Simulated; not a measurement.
Run report: C2H4I (charge +1), single-point calculation

C2H4I, charge +1, computed with RKS wB97M-V/def2-TZVPP.

The geometry comes from this level: PBE0-D4/def2-TZVP.

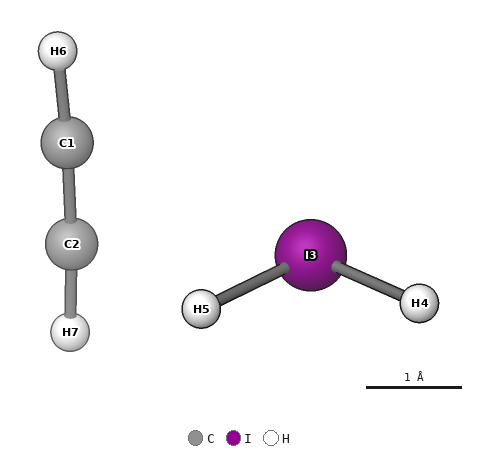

**Figure 1.** The structure (ball-and-stick view, seen at a tilt; atoms are numbered from 1 in the order of the input).

## The input
```yaml
crystal:
  periodic: [false, false, false]
  atoms:
    - {symbol: C, position_ang: [0.807738, -0.108110, 1.304054]}
    - {symbol: C, position_ang: [1.293631, -0.669981, 0.358105]}
    - {symbol: I, position_ang: [-1.494521, 0.020247, -0.719406]}
    - {symbol: H, position_ang: [-2.711408, 0.580189, -1.677072]}
    - {symbol: H, position_ang: [-0.633508, 1.349485, -1.066593]}
    - {symbol: H, position_ang: [0.436354, 0.374757, 2.182801]}
    - {symbol: H, position_ang: [1.784170, -1.183780, -0.441061]}
basis:
  gaussian: {orbitals: def2-TZVPP}
total_charge: 1
hamiltonian: {xc: {name: wB97M-V}}
```

Hardware: 2 threads of Arm Neoverse V2, 23 GiB of memory available, shared host.

Launched with:
```bash
dft run in.yaml --threads 2 --pin off --events-out ev --progress --plain --max-ram 4352MiB
```

## The program's output
```
Functional definition: wB97M-V
  name "wB97M-V"
  cite "Mardirossian & Head-Gordon, J. Chem. Phys. 144, 214110 (2016) doi:10.1063/1.4952647"
  cite "Becke, J. Chem. Phys. 107, 8554 (1997) doi:10.1063/1.475007"
  cite "Vydrov & Van Voorhis, J. Chem. Phys. 133, 244103 (2010) doi:10.1063/1.3521275"
  # Of w^i u^j: cxij and so on, Table III.
  parameter omega = 0.3/bohr
  parameter cx = 0.15
  parameter cx01 = 1.007
  parameter cx10 = 0.259
  parameter css00 = 0.443
  parameter css04 = -1.437
  parameter css10 = -4.535
  parameter css20 = -3.390
  parameter css43 = 4.278
  parameter cos00 = 1.000
  parameter cos10 = 1.358
  parameter cos20 = 2.924
  parameter cos21 = -8.812
  parameter cos60 = -1.390
  parameter cos61 = 9.142
  parameter b = 6.0
  parameter c = 0.01
  gx(w, u) = 1 - cx + cx01*u + cx10*w
  gss(w, u) = css00 + css04*u^4 + css10*w + css20*w^2 + css43*w^4*u^3
  gos(w, u) = cos00 + cos10*w + (cos20 + cos21*u)*w^2 + (cos60 + cos61*u)*w^6
  exchange = spin_sum(e_x_unif_sr(omega)*gx(b97_w, b97_u_x)) + cx*exact_x_sr(omega) + exact_x_lr(omega)
  correlation = spin_sum(e_c_pw_mod_same_spin*gss(b97_w, b97_u_same))
      + integral(e_c_pw_mod_opposite_spin*gos(b97_w_opposite, b97_u_opposite)) + vv10(b, c)
985 factors; their error is unknown
235 factors; integrals over basis functions are off by at most 3.5e-5 eV
mean field evaluation 1: about -10221.5420 eV, gradient 4.9e1 eV
mean field evaluation 2: about -10224.2675 eV, gradient 3.8e1 eV
mean field evaluation 4: about -10227.6463 eV, gradient 1.9e0 eV
mean field evaluation 8: about -10227.6589 eV, gradient 7.8e-2 eV
mean field evaluation 16: about -10227.8152 eV, gradient 3.9e-4 eV
mean field -10227.81524265 eV, -375.8652775051 hartree, gradient 1.6e-5 eV, S^2 0.000000; 0 other end points of the search recorded, 0 dependent functions left out
reference -10227.81528862 eV, -375.8652791946 hartree; 20, 20 occupied and 148, 148 virtual orbitals, 985 factors
Total energy: -10227.81528862 eV, -375.8652791946 hartree
```

## Key numbers

```tsv
quantity	value
outcome	converged
total energy	−10227.8153 eV
SCF solution under orbital rotations	stable
wall time	6.5 s (CPU time 12 s)
peak memory	0.41 GiB
```
